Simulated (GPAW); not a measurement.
# XANES of BaLiF₃ at the Li K edge

BaLiF₃, cubic, space group Pm3̄m (No. 221), a = 3.989 Å. The absorbing Li atom has six F at 1.99 Å as nearest neighbours. GPAW gave the spectrum, with LDA and dipole transitions into the empty bands. One of the 10 atoms of the repeated cell carries a full core hole. Each line is drawn as a Gaussian of 0.9 eV full width that widens to 3.5 eV at 25 eV.

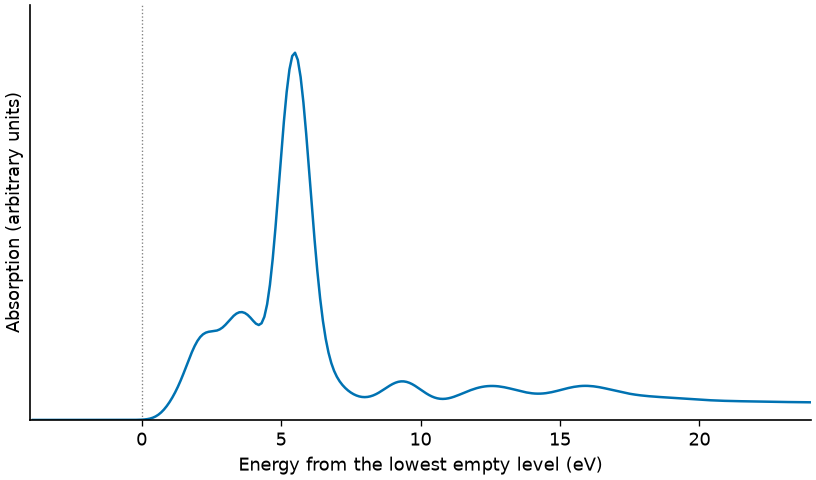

**At what energy does the absorption peak in the range shown?** 5.5 eV above the lowest empty level.

**Which states does this edge probe?** A K edge shows transitions from the 1s level into empty p states on the absorbing atom.

The holes repeat every 5.6 Å, close enough that they may still act on each other. At the upper end the intensity may be too low, as the partial waves used there are incomplete. The run says nothing on whether this crystal structure is the stable one.

Unless a measurement is named, the values are calculated.

What the underlying runs cost (GPAW, LDA, BaLiF3, cutoff 500 eV), all on 2 MPI ranks of Arm Neoverse V2, shared host:

| run | atoms | k-mesh | spectrum's k-mesh | empty bands | core hole | wall time |
| --- | --- | --- | --- | --- | --- | --- |
| SCF | 5 | 6×6×6 | – | – | – | 6.6 s |
| core-level spectrum | 10 | 5×5×5 | 6×6×6 | 79 | FCH | 73 s |
